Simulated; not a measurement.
## Mg_V in LiMgVO4 (Cmcm), charge −2

Wanted: the geometry of Mg_V at charge −2 in LiMgVO4 (Cmcm), and the states that it brings. We take a cell of 56 host atoms with 1 V taken out and 1 Mg put in.

Method: plane-wave PAW DFT, PBEsol; relaxation and single points of a defect supercell at fixed charge in a uniform background.

## 1. The starting structure

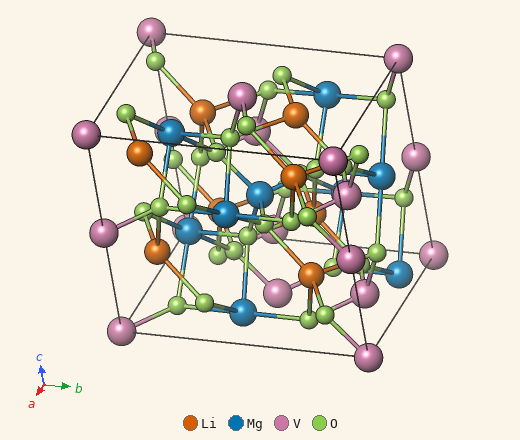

The cell as given, slightly off an axis (lithium orange, magnesium blue, vanadium pink, oxygen green). Bonds to atoms that aren't drawn are left out. Some periodic images of atoms are drawn too.

The cell holds 56 atoms: 8 Li, 9 Mg, 7 V and 32 O. Its edges and angles: a = 10.594 Å, b = 8.385 Å, c = 10.248 Å, α = 68.5°, β = 47.4°, γ = 64.1°. It derives from LiMgVO4 (space group Cmcm). Nearest the centre at fractional (0.698, 0.552, 0.448): Mg23 at 0.00 Å, O39 at 1.68 Å, O44 at 1.68 Å, O52 at 1.75 Å, O31 at 1.75 Å, Li7 at 2.64 Å, Li2 at 3.12 Å, Li3 at 3.12 Å. The cell carries charge −2.

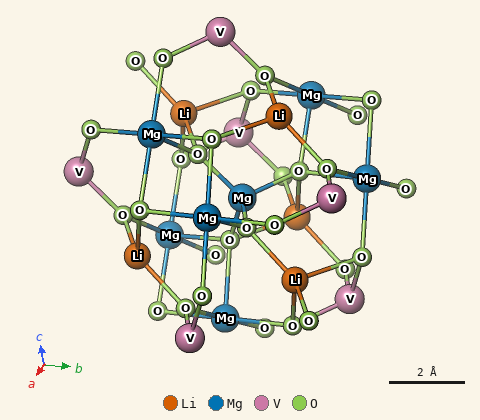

The atoms within 5 Å of the centre.

The host's dielectric constants go in as inputs: (3.63, 3.69, 3.60) for the electrons alone, (12.15, 8.58, 7.38) with the ions, from a response run on this crystal (DFPT, PBEsol) at that run's own cell.

The cell's shortest repeat is 8.4 Å.

The run is spin-polarised, with the moment locked to 1 μB.

## 2. Relaxation, PBEsol

Random displacements of about 0.05 Å break the site symmetry at the start, so that the relaxation can reach a distorted minimum if there is one. Forces are taken at one point at (¼, ¼, ¼). The cell holds 2 electrons more than the neutral one, with a uniform background that keeps it neutral on the whole. The electron count is odd, so at least one spin is unpaired; this run locks the moment at 1 μB.

Input file qm2_M1.relax/input.yaml:

```yaml
crystal:
  lattice:
    - [0.0, 8.5717248, 6.22503206]
    - [5.61714234, 0.0, 6.22503206]
    - [5.61714234, 8.5717248, 0.0]
  atoms:
    - { symbol: Li, position: [0.4561773, 0.2938227, 0.2061773] }
    - { symbol: Li, position: [0.4561773, 0.2938227, 0.7061773] }
    - { symbol: Li, position: [0.9561773, 0.7938227, 0.2061773] }
    - { symbol: Li, position: [0.9561773, 0.7938227, 0.7061773] }
    - { symbol: Li, position: [0.0438227, 0.2061773, 0.2938227] }
    - { symbol: Li, position: [0.0438227, 0.2061773, 0.7938227] }
    - { symbol: Li, position: [0.5438227, 0.7061773, 0.2938227] }
    - { symbol: Li, position: [0.5438227, 0.7061773, 0.7938227] }
    - { symbol: Mg, position: [0.0, 0.5, 0.0] }
    - { symbol: Mg, position: [0.0, 0.5, 0.5] }
    - { symbol: Mg, position: [0.5, 0.0, 0.0] }
    - { symbol: Mg, position: [0.5, 0.0, 0.5] }
    - { symbol: Mg, position: [0.25, 0.75, 0.25] }
    - { symbol: Mg, position: [0.25, 0.75, 0.75] }
    - { symbol: Mg, position: [0.75, 0.25, 0.25] }
    - { symbol: Mg, position: [0.75, 0.25, 0.75] }
    - { symbol: V, position: [0.30234376, 0.44765624, 0.05234376] }
    - { symbol: V, position: [0.30234376, 0.44765624, 0.55234376] }
    - { symbol: V, position: [0.80234376, 0.94765624, 0.05234376] }
    - { symbol: V, position: [0.80234376, 0.94765624, 0.55234376] }
    - { symbol: V, position: [0.19765624, 0.05234376, 0.44765624] }
    - { symbol: V, position: [0.19765624, 0.05234376, 0.94765624] }
    - { symbol: V, position: [0.69765624, 0.55234376, 0.44765624] }
    - { symbol: V, position: [0.69765624, 0.55234376, 0.94765624] }
    - { symbol: O, position: [0.35567399, 0.61446977, 0.38553023] }
    - { symbol: O, position: [0.35567399, 0.61446977, 0.88553023] }
    - { symbol: O, position: [0.85567399, 0.11446977, 0.38553023] }
    - { symbol: O, position: [0.85567399, 0.11446977, 0.88553023] }
    - { symbol: O, position: [0.25754378, 0.99245622, 0.26235582] }
    - { symbol: O, position: [0.25754378, 0.99245622, 0.76235582] }
    - { symbol: O, position: [0.75754378, 0.49245622, 0.26235582] }
    - { symbol: O, position: [0.75754378, 0.49245622, 0.76235582] }
    - { symbol: O, position: [0.24245622, 0.50754378, 0.23764418] }
    - { symbol: O, position: [0.24245622, 0.50754378, 0.73764418] }
    - { symbol: O, position: [0.74245622, 0.00754378, 0.23764418] }
    - { symbol: O, position: [0.74245622, 0.00754378, 0.73764418] }
    - { symbol: O, position: [0.36446977, 0.10567399, 0.39432601] }
    - { symbol: O, position: [0.36446977, 0.10567399, 0.89432601] }
    - { symbol: O, position: [0.86446977, 0.60567399, 0.39432601] }
    - { symbol: O, position: [0.86446977, 0.60567399, 0.89432601] }
    - { symbol: O, position: [0.14432601, 0.88553023, 0.11446977] }
    - { symbol: O, position: [0.14432601, 0.88553023, 0.61446977] }
    - { symbol: O, position: [0.64432601, 0.38553023, 0.11446977] }
    - { symbol: O, position: [0.64432601, 0.38553023, 0.61446977] }
    - { symbol: O, position: [0.48764418, 0.26235582, 0.49245622] }
    - { symbol: O, position: [0.48764418, 0.26235582, 0.99245622] }
    - { symbol: O, position: [0.98764418, 0.76235582, 0.49245622] }
    - { symbol: O, position: [0.98764418, 0.76235582, 0.99245622] }
    - { symbol: O, position: [0.01235582, 0.23764418, 0.00754378] }
    - { symbol: O, position: [0.01235582, 0.23764418, 0.50754378] }
    - { symbol: O, position: [0.51235582, 0.73764418, 0.00754378] }
    - { symbol: O, position: [0.51235582, 0.73764418, 0.50754378] }
    - { symbol: O, position: [0.13553023, 0.39432601, 0.10567399] }
    - { symbol: O, position: [0.13553023, 0.39432601, 0.60567399] }
    - { symbol: O, position: [0.63553023, 0.89432601, 0.10567399] }
    - { symbol: O, position: [0.63553023, 0.89432601, 0.60567399] }
  supercell: [1, 1, 1]
  defects: [{ substitution: { at: 22, symbol: Mg } }]
total_charge: -2
basis:
  ecutwfc: 420
  xc_grid: 2
hamiltonian:
  xc: pbesol
kpoints:
  mp_grid: { grid: [1, 1, 1], shift: [0.25, 0.25, 0.25] }
magnetization:
  spin_polarized: true
  initial_magnetization: 1
  spin_locking: { lock_magnetization: hard }
scf:
  occupations: { method: fixed }
  max_iter: 60
output:
  forces: true
  charged_corrections: { epsilon: [3.63, 3.69, 3.6], static_epsilon: [12.15, 8.58, 7.38] }
relax:
  f_tol: 0.02
  max_steps: 80
  random_displacement: { amplitude: 0.05, seed: 8362 }
checkpoint:
  write: "../qm2_M1.relax.run"
  compress: false
  write_wavefunctions: true
  write_every: 100000
```

Command:

```sh
dft run input.yaml --threads 4 --pin off --max-ram 7536MiB --backend cpu --events-out ev --progress --plain --runs-dir out
```

Numbers of over 12 decimals in the logs are rounded to 6 here.

Output:

```text
[... repeated set-up lines and file paths are left out, and long positions are rounded to six places ...]
Engine: dft, aarch64-unknown-linux-gnu
Pseudopotentials: kind: paw
Pseudopotential: Li, paw, valence charge 3, recommended cutoff 420 eV (normal), Li.paw
Pseudopotential: Mg, paw, valence charge 10, recommended cutoff 420 eV (normal), Mg.paw
Pseudopotential: V, paw, valence charge 13, recommended cutoff 420 eV (normal), V.paw
Pseudopotential: O, paw, valence charge 6, recommended cutoff 420 eV (normal), O.paw
Functional definition: PBEsol
  exchange = pbesol_x
  correlation = pbesol_c
Crystal: 56 atoms, lattice volume = 599.453 Å³
Basis set: ecut = 420 eV, 11639 PW (Γ), exchange–correlation on 144×120×144 points (8 copies of the dense FFT grid, shifted against one another)
Bands: 256, of which v1, the nominal top of the filled ones, is band 200 counted from 1 (199 counted from 0)
Symmetry: 1 space group operations
k-points: 1
Non-local potential: Li, projectors of the file, l = 0: 3, l = 1: 2, l = 2: 1
Non-local potential: Mg, projectors of the file, l = 0: 3, l = 1: 2, l = 2: 1
Non-local potential: V, projectors of the file, l = 0: 3, l = 1: 2, l = 2: 3, l = 3: 1
Non-local potential: O, projectors of the file, l = 0: 2, l = 1: 2, l = 2: 1
PAW form: soft (Blöchl's): semilocal exchange-correlation on the pseudo side does not see the compensation charge
PAW frozen core: Mg, regenerated for the run's functional, and the local potential with it (the file was generated under x = pbe(κ = 0.804, μ = 0.219515), c = pbe(β = 0.066725))
PAW frozen core: V, regenerated for the run's functional, and the local potential with it (the file was generated under x = pbe(κ = 0.804, μ = 0.219515), c = pbe(β = 0.066725))
PAW frozen core: O, regenerated for the run's functional, and the local potential with it (the file was generated under x = pbe(κ = 0.804, μ = 0.219515), c = pbe(β = 0.066725))
PAW one-centre angular grid: Li, 110 points (default); XC on 64 Gauss nodes
PAW one-centre angular grid: Mg, 110 points (default); XC on 64 Gauss nodes
PAW one-centre angular grid: V, 590 points (default); XC on 64 Gauss nodes
PAW one-centre angular grid: O, 110 points (default); XC on 64 Gauss nodes
Initial density: superposition of atomic densities (chi_scale 0.1, normalization cell, long waves kept (reshape's long-wave potential 0.07 eV rms))
Starting moments: Σ|m| = 1 μB on 56 of 56 sites
Initial wavefunctions: pseudopotential atomic-orbital guess
Functional: x = pbesol(κ = 0.804, μ = 0.123457), c = pbesol(β = 0.046)
SCF iter   1: F=—  HF=-57020.383718 eV  |F-HF|=—  |Δ(HF+E_count)|=         —  Δρ=3.91e-2 (↑3.67e-2 ↓3.91e-2)  dr2=3.67e1  dr2_m=3.55e-1  M=1.000 μB ∫|m|=1.041 μB  β_m=0.30  ethr=3.10e-3  ⟨swp⟩=4.0  Hψ=1606  notcnv=0  defer=92
preconditioner: auto → Resta (q_TF=auto, 2.549 Å⁻¹)  ε∞=5.3  [insulator: Δε(μ)=0.152 eV  Ē_g=11.638 eV  n_scr=174 (ndim 8)  ℏωp=24.2 eV  f_vac=0.000  ε∞_Penn≈5.3]
spin=Collinear: Resta preconditioning applied to the charge; magnetization (m = ρ↑ − ρ↓) channel mixes plain (no charge-response kernel on spin).
SCF iter   2: F=—  HF=-57016.329285 eV  |F-HF|=—  |Δ(HF+E_count)|=    4.05e0  Δρ=3.19e-2 (↑2.34e-2 ↓3.19e-2)  dr2=1.59e1  dr2_m=6.67e-1  M=1.000 μB ∫|m|=1.086 μB  β_m=0.36  ethr=3.10e-3  ⟨swp⟩=2.0  Hψ=743  notcnv=0  defer=97
SCF iter   3: F=—  HF=-57015.145344 eV  |F-HF|=—  |Δ(HF+E_count)|=    1.18e0  Δρ=2.66e-2 (↑1.61e-2 ↓2.66e-2)  dr2=9.82e0  dr2_m=5.34e-1  M=1.000 μB ∫|m|=1.095 μB  β_m=0.43  ethr=3.10e-3  ⟨swp⟩=2.0  Hψ=744  notcnv=0  defer=99
SCF iter   4: F=—  HF=-57014.446733 eV  |F-HF|=—  |Δ(HF+E_count)|=   6.99e-1  Δρ=2.31e-2 (↑1.16e-2 ↓2.31e-2)  dr2=7.08e0  dr2_m=4.22e-1  M=1.000 μB ∫|m|=1.123 μB  β_m=0.36  ethr=2.46e-3  ⟨swp⟩=2.0  Hψ=626  notcnv=0  defer=100
SCF iter   5: F=—  HF=-57013.762239 eV  |F-HF|=—  |Δ(HF+E_count)|=   6.84e-1  Δρ=1.47e-2 (↑3.74e-3 ↓1.47e-2)  dr2=1.97e0  dr2_m=2.65e-1  M=1.000 μB ∫|m|=1.144 μB  β_m=0.44  ethr=1.77e-3  ⟨swp⟩=2.0  Hψ=653  notcnv=0  defer=104
SCF iter   6: F=—  HF=-57013.701763 eV  |F-HF|=—  |Δ(HF+E_count)|=   6.05e-2  Δρ=1.13e-2 (↑2.44e-3 ↓1.13e-2)  dr2=1.17e0  dr2_m=1.54e-1  M=1.000 μB ∫|m|=1.131 μB  β_m=0.42  ethr=4.94e-4  ⟨swp⟩=2.0  Hψ=521  notcnv=0  defer=109
SCF iter   7: F=—  HF=-57013.670446 eV  |F-HF|=—  |Δ(HF+E_count)|=   3.13e-2  Δρ=6.50e-3 (↑1.50e-3 ↓6.50e-3)  dr2=3.58e-1  dr2_m=5.25e-2  M=1.000 μB ∫|m|=1.134 μB  β_m=0.50  ethr=2.93e-4  ⟨swp⟩=2.0  Hψ=538  notcnv=0  defer=108
SCF iter   8: F=—  HF=-57013.671063 eV  |F-HF|=—  |Δ(HF+E_count)|=   6.17e-4  Δρ=3.30e-3 (↑9.53e-4 ↓3.30e-3)  dr2=1.06e-1  dr2_m=1.43e-2  M=1.000 μB ∫|m|=1.141 μB  β_m=0.50  ethr=8.97e-5  ⟨swp⟩=2.5  Hψ=422  notcnv=0  defer=109
SCF iter   9: F=—  HF=-57013.670159 eV  |F-HF|=—  |Δ(HF+E_count)|=   9.05e-4  Δρ=2.24e-3 (↑4.60e-4 ↓2.24e-3)  dr2=4.11e-2  dr2_m=6.85e-3  M=1.000 μB ∫|m|=1.144 μB  β_m=0.48  ethr=2.65e-5  ⟨swp⟩=3.0  Hψ=575  notcnv=0  defer=109
SCF iter  10: F=—  HF=-57013.670187 eV  |F-HF|=—  |Δ(HF+E_count)|=   2.84e-5  Δρ=2.71e-3 (↑3.12e-4 ↓2.71e-3)  dr2=5.54e-2  dr2_m=1.05e-2  M=1.000 μB ∫|m|=1.145 μB  β_m=0.45  ethr=1.03e-5  ⟨swp⟩=2.5  Hψ=414  notcnv=0  defer=109
SCF iter  11: F=—  HF=-57013.670032 eV  |F-HF|=—  |Δ(HF+E_count)|=   1.55e-4  Δρ=2.04e-3 (↑1.19e-4 ↓2.04e-3)  dr2=3.27e-2  dr2_m=5.86e-3  M=1.000 μB ∫|m|=1.145 μB  β_m=0.60  ethr=1.03e-5  ⟨swp⟩=2.0  Hψ=411  notcnv=0  defer=109
SCF iter  12: F=—  HF=-57013.669939 eV  |F-HF|=—  |Δ(HF+E_count)|=   9.31e-5  Δρ=1.05e-3 (↑1.47e-4 ↓1.05e-3)  dr2=9.08e-3  dr2_m=1.42e-3  M=1.000 μB ∫|m|=1.145 μB  β_m=0.45  ethr=8.18e-6  ⟨swp⟩=1.0  Hψ=407  notcnv=0  defer=105
SCF iter  13: F=—  HF=-57013.670637 eV  |F-HF|=—  |Δ(HF+E_count)|=   6.98e-4  Δρ=7.12e-4 (↑4.86e-5 ↓7.12e-4)  dr2=3.99e-3  dr2_m=6.79e-4  M=1.000 μB ∫|m|=1.145 μB  β_m=0.65  ethr=2.28e-6  ⟨swp⟩=1.0  Hψ=512  notcnv=0  defer=105
SCF iter  14: F=—  HF=-57013.670647 eV  |F-HF|=—  |Δ(HF+E_count)|=   1.09e-5  Δρ=6.13e-4 (↑6.24e-5 ↓6.13e-4)  dr2=3.15e-3  dr2_m=5.01e-4  M=1.000 μB ∫|m|=1.145 μB  β_m=0.46  ethr=1.00e-6  ⟨swp⟩=1.0  Hψ=407  notcnv=0  defer=105
SCF iter  15: F=—  HF=-57013.670616 eV  |F-HF|=—  |Δ(HF+E_count)|=   3.19e-5  Δρ=3.06e-4 (↑2.53e-5 ↓3.06e-4)  dr2=7.72e-4  dr2_m=1.26e-4  M=1.000 μB ∫|m|=1.145 μB  β_m=0.40  ethr=7.89e-7  ⟨swp⟩=1.0  Hψ=407  notcnv=0  defer=105
SCF iter  16: F=—  HF=-57013.670606 eV  |F-HF|=—  |Δ(HF+E_count)|=   9.40e-6  Δρ=7.15e-5 (↑1.17e-5 ↓7.15e-5)  dr2=4.44e-5  dr2_m=6.79e-6  M=1.000 μB ∫|m|=1.144 μB  β_m=0.37  ethr=1.94e-7  ⟨swp⟩=1.0  Hψ=407  notcnv=0  defer=105
[...]
SCF iter   4: F=—  HF=-57018.001753 eV  |F-HF|=—  |Δ(HF+E_count)|=   1.44e-2  Δρ=7.32e-4 (↑1.95e-4 ↓7.32e-4)  dr2=4.64e-3  dr2_m=7.83e-4  M=1.000 μB ∫|m|=1.114 μB  β_m=0.54  ethr=1.20e-4  ⟨swp⟩=1.0  Hψ=481  notcnv=0  defer=90
SCF iter   5: F=—  HF=-57018.002721 eV  |F-HF|=—  |Δ(HF+E_count)|=   9.68e-4  Δρ=4.08e-3 (↑8.24e-5 ↓4.08e-3)  dr2=1.42e-1  dr2_m=2.30e-2  M=1.000 μB ∫|m|=1.116 μB  β_m=0.54  ethr=1.16e-6  ⟨swp⟩=2.0  Hψ=622  notcnv=0  defer=90
SCF iter   6: F=—  HF=-57018.002386 eV  |F-HF|=—  |Δ(HF+E_count)|=   3.35e-4  Δρ=3.40e-3 (↑5.86e-5 ↓3.40e-3)  dr2=9.83e-2  dr2_m=1.59e-2  M=1.000 μB ∫|m|=1.116 μB  β_m=0.39  ethr=1.16e-6  ⟨swp⟩=1.0  Hψ=422  notcnv=0  defer=90
SCF iter   7: F=—  HF=-57018.001942 eV  |F-HF|=—  |Δ(HF+E_count)|=   4.44e-4  Δρ=2.27e-3 (↑1.92e-5 ↓2.27e-3)  dr2=4.39e-2  dr2_m=7.08e-3  M=1.000 μB ∫|m|=1.115 μB  β_m=0.29  ethr=1.16e-6  ⟨swp⟩=1.0  Hψ=422  notcnv=0  defer=90
SCF iter   8: F=—  HF=-57018.001628 eV  |F-HF|=—  |Δ(HF+E_count)|=   3.14e-4  Δρ=7.30e-4 (↑1.13e-5 ↓7.30e-4)  dr2=4.64e-3  dr2_m=7.34e-4  M=1.000 μB ∫|m|=1.114 μB  β_m=0.25  ethr=1.16e-6  ⟨swp⟩=1.0  Hψ=422  notcnv=0  defer=90
SCF iter   9: F=—  HF=-57018.001606 eV  |F-HF|=—  |Δ(HF+E_count)|=   2.20e-5  Δρ=3.62e-4 (↑1.03e-5 ↓3.62e-4)  dr2=1.17e-3  dr2_m=1.77e-4  M=1.000 μB ∫|m|=1.114 μB  β_m=0.23  ethr=1.16e-6  ⟨swp⟩=1.0  Hψ=422  notcnv=0  defer=90
SCF iter  10: F=—  HF=-57018.001572 eV  |F-HF|=—  |Δ(HF+E_count)|=   3.42e-5  Δρ=8.87e-5 (↑7.59e-6 ↓8.87e-5)  dr2=5.63e-5  dr2_m=1.16e-5  M=1.000 μB ∫|m|=1.114 μB  β_m=0.62  ethr=2.92e-7  ⟨swp⟩=1.0  Hψ=422  notcnv=0  defer=90
SCF iter  11: F=—  HF=-57018.002378 eV  |F-HF|=—  |Δ(HF+E_count)|=   8.06e-4  Δρ=1.81e-4 (↑3.90e-6 ↓1.81e-4)  dr2=2.75e-4  dr2_m=4.49e-5  M=1.000 μB ∫|m|=1.115 μB  β_m=0.62  ethr=1.41e-8  ⟨swp⟩=1.0  Hψ=422  notcnv=0  defer=90
SCF iter  12: F=—  HF=-57018.002376 eV  |F-HF|=—  |Δ(HF+E_count)|=   1.89e-6  Δρ=4.90e-5 (↑2.61e-6 ↓4.90e-5)  dr2=2.09e-5  dr2_m=3.24e-6  M=1.000 μB ∫|m|=1.115 μB  β_m=0.44  ethr=1.41e-8  ⟨swp⟩=1.0  Hψ=422  notcnv=0  defer=90
SCF iter  13: F=—  HF=-57018.002376 eV  |F-HF|=—  |Δ(HF+E_count)|=   1.17e-7  Δρ=2.97e-5 (↑1.23e-6 ↓2.97e-5)  dr2=7.57e-6  dr2_m=1.19e-6  M=1.000 μB ∫|m|=1.115 μB  β_m=0.36  ethr=5.23e-9  ⟨swp⟩=1.0  Hψ=422  notcnv=0  defer=90
SCF iter  14: F=—  HF=-57018.002376 eV  |F-HF|=—  |Δ(HF+E_count)|=   5.68e-8  Δρ=3.77e-6 (↑4.51e-7 ↓3.77e-6)  dr2=1.11e-7  dr2_m=1.81e-8  M=1.000 μB ∫|m|=1.115 μB  β_m=0.68  ethr=1.90e-9  ⟨swp⟩=1.0  Hψ=422  notcnv=0  defer=90
SCF iter  15: F=-57018.002376 eV  HF=-57018.002376 eV  |F-HF|=1.19e-8  |Δ(HF+E_count)|=  9.46e-10  Δρ=7.10e-7 (↑7.09e-7 ↓7.10e-7)  dr2=1.32e-8  dr2_m=3.20e-10  M=1.000 μB ∫|m|=1.115 μB  ethr=2.51e-11  ⟨swp⟩=3.0  Hψ=953  notcnv=0
SCF 14 converged in 15 iterations: F = -57018.002376 eV  dr2 = 1.32e-8
relax step  14: F+E_penalty+E_count = -57018.00237593 eV  Δ(F+E_penalty+E_count) = -3.893e-4 eV  max|allowed force component| = 1.480e-2 eV/Å  Δτ_max = 0.0163 Å  (15 SCF iters, accepted)
NSCF: frozen V_eff on 1 k-points
the band table was solved once a step of the walk had ended and its energy, with any forces and stress, was formed, with the checks that follow a solve (2123 applications of the Hamiltonian). They found nothing against the state; [...]
SCF converged after 15 iterations
Stability checked in part: among states of this total moment the steps that led to this state did not find it unstable. No probe was made; neither looks for a lower state of another moment (fixed_total_moment; see scf.lower_state_search)
Magnetization: 1.0000 μB (200.0000 up, 199.0000 down)
Absolute magnetization: 1.1161 μB (∫|ρ↑−ρ↓|, with the PAW one-centre terms)
Spin contamination: 0.0045 ħ² per cell (⟨S²⟩ above its minimum at these occupations)
Per-site moments (μB) at R_I (Å): [(9.85305319194621e-5, 0.780686), (-0.000692451, 0.751957), (-0.000798576, 0.750501), [... 53 left out ...]
Free energy (F): -57018.002376 eV
Harris-Foulkes:  -57018.002376 eV  (|F-HF|=1.19e-8)
Internal energy: -57018.002376 eV  (E = F + TS)
E sigma→0 (E₀):  -57018.002376 eV
Fermi energy:    6.171694 (↑ 5.610815, ↓ 6.171694) eV
--- Per-component energies (eV) ---
  E_band       = -5900.812311
  E_kinetic    = 8863.401248
  E_local      = -36418.372251  (includes V_loc(G=0)·N_el)
  E_nonlocal   = 1805.836693
  E_hartree    = 13651.054537
  E_xc         = -3609.768719
  E_vxc        = -4628.364405  (∫ρ·V_xc dr)
  E_paw        = -15149.739107  (= ΣΔE_a)
  E_vpaw       = -2825.505459  (= ΣTr[D̂ρ^β])
  E_aug_tail   = 0.080802  (compensation charges beyond the density's cutoff)
  E_ewald      = -26163.202307
  E_core_change = 2.706727  (= ΣΔE_core)
  E_smearing   = -0.000000  (= −TS)
  E_closure    = -0.000000  (closes the sum)
  E_deformation_potential = -30.929973  (in the stress; not in F)
  Σ components = -57018.002376   (vs F -57018.002376, Δ=0.00e0)
--- Forces (eV/Å), atoms counted from 1 ---
  atom   1  Li    -0.00539472    -0.00311169    -0.00058440
  atom   2  Li     0.00651520     0.00434839     0.00904728
  atom   3  Li     0.01229362     0.00046828     0.00420312
  [... 1 atom left out ...]
  atom   5  Li    -0.00454739     0.00062045     0.00539509
  [... 1 atom left out ...]
  atom   7  Li    -0.00021085    -0.00149491     0.00017735
  atom   8  Li     0.00097799    -0.00283881    -0.00113299
  [... 14 atoms left out ...]
  atom  23  Mg    -0.00304661    -0.00153842    -0.01120949
  [... 7 atoms left out ...]
  atom  31  O      0.00005314     0.00415919     0.00011434
  [... 7 atoms left out ...]
  atom  39  O     -0.00602779     0.00359827     0.00054970
  [... 4 atoms left out ...]
  atom  44  O     -0.00227318    -0.00481748    -0.00840607
  [... 7 atoms left out ...]
  atom  52  O      0.00051448    -0.00056098     0.00302431
  [... 4 atoms left out ...]
  max |Σ_I F_I| component: 1.22e-5 eV/Å
--- Charged-cell corrections in eV (Makov–Payne, q = -2.000 e, ε = [12.150, 8.580, 7.380]) ---
  F (periodic)     = -57018.002376  (uncorrected; the corrections below are reported, never added to it)
  E_corr1          = +1.066977  (monopole, q²α_M/2ε̄L, of the cell on which ε is isotropic)
  F Makov-Payne    = -57016.935399  (F + E_corr1; no measured alignment; for a localised charge, not one spread in a band: unchecked)
  no potential alignment in this run, which stands beside a crystal: run the host's input off dft write-host-input, and read the two finished runs by dft place-levels (neither reads a slab, a wire or a sheet, whose cell leaves a vacuum)
--- Band table (eV) ---
  k-point 0 ↑: bands = ["-67.1111", "-67.1101", "-66.7423", "-66.7307", [... 248 left out ...] "15.5703", "15.7761", "15.9860", "16.0699"]
  k-point 0 ↓: bands = ["-67.1111", "-67.1101", "-66.7422", "-66.7307", [... 248 left out ...] "15.5789", "15.7811", "15.9994", "16.0801"]
--- Relaxed structure (14 steps of the walk, 14 accepted, 0 SCFs on fresh bases) ---
  F+E_penalty+E_count = -57018.00237593 eV   max|allowed force component| = 1.480e-2 eV/Å
  atoms:
    - { symbol: Li, position: [0.458976, 0.292379, 0.204052] }
    - { symbol: Li, position: [0.462319, 0.291002, 0.703072] }
    - { symbol: Li, position: [0.960521, 0.791148, 0.203070] }
    [... 1 atom left out ...]
    - { symbol: Li, position: [-0.052605, 0.297446, 0.345440] }
    [... 1 atom left out ...]
    - { symbol: Li, position: [0.551372, 0.697881, 0.302313] }
    - { symbol: Li, position: [0.547127, 0.700293, 0.789871] }
    [... 14 atoms left out ...]
    - { symbol: Mg, position: [0.684557, 0.567134, 0.458737] }
    [... 7 atoms left out ...]
    - { symbol: O, position: [0.764766, 0.485775, 0.252892] }
    [... 7 atoms left out ...]
    - { symbol: O, position: [0.891148, 0.609429, 0.381047] }
    [... 4 atoms left out ...]
    - { symbol: O, position: [0.648258, 0.357383, 0.624785] }
    [... 7 atoms left out ...]
    - { symbol: O, position: [0.486537, 0.762951, 0.508152] }
    [... 4 atoms left out ...]
```

Elapsed: 5.2 min, on 4 threads of Arm Neoverse V1, shared host; peak memory 2 GiB; 20 min of CPU time.

(Part 1 of 2 ends here.)

[Logs are printed without paths, hosts, clocks, repeated set-up lines and the standing remarks that a program may print on its own settings, such as how far it seeks lower states.]

[Hosts, paths, dates, database ids (printed as entryN), source tags and the programs' standing remarks are cut or masked in the printed files.]

[A defect's name tells the site on which it was built; relaxed atoms can leave that site.]

[For some hosts the program warned that the k-mesh of the response run may be too coarse for force constants and the static dielectric constant; such warnings are not shown here.]
